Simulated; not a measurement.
# Atomic motion in the optical modes of LaAgSb₂

LaAgSb₂ in the tetragonal space group P4/nmm, with a = 4.359 Å and c = 10.787 Å. Drawn is one of the zone-centre modes. The arrows give direction and relative size of each atom's displacement. Modes computed with PBEsol by linear response (a plane-wave cutoff of 420 eV and 8 × 8 × 4 k-points).

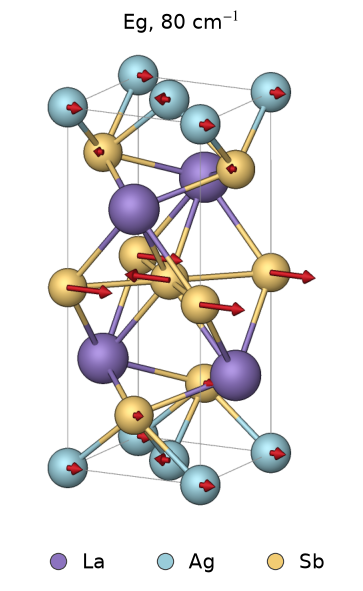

The Eg mode at 80 cm⁻¹ is twofold, so the motion can also point elsewhere; in it Sb has 91 % of the kinetic energy.

The run (DFPT phonons, PBEsol, LaAgSb2, 8 atoms, k-mesh 8×8×4, cutoff 420 eV) took 12 s on 1 × NVIDIA GB200 with 16 threads of Arm Neoverse V2, shared host.
